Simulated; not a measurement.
# How tungsten reflects light

Tungsten (W) in the cubic space group Im3̄m, a = 3.165 Å. The run used LDA, from independent transitions between the bands, on a mesh of 16 × 16 × 16 k-points. The carriers enter as a Drude term with a damping of 0.03 eV, which is set by hand.

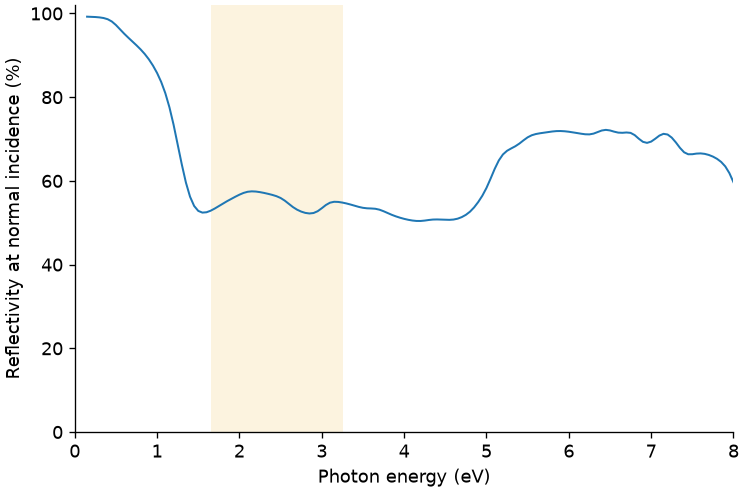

At 0.5 eV the metal reflects 97 % of the light. Within the visible range (shaded) the value runs between 52 and 57 %. It stays above one half up to 8 eV. The carriers alone would have a plasma energy of 7.9 eV; transitions between bands shape the curve as well.

Local fields are left out. Spin–orbit coupling, sizeable for W, isn't included.

Values given without a source come from calculations.

Measured cost: 4.1 s on 4 threads of AMD EPYC 9R45 (Zen 5), shared host (SCF and optical response, LDA, W, 1 atom, k-mesh 13×13×13, cutoff 420 eV, dense mesh 16×16×16).
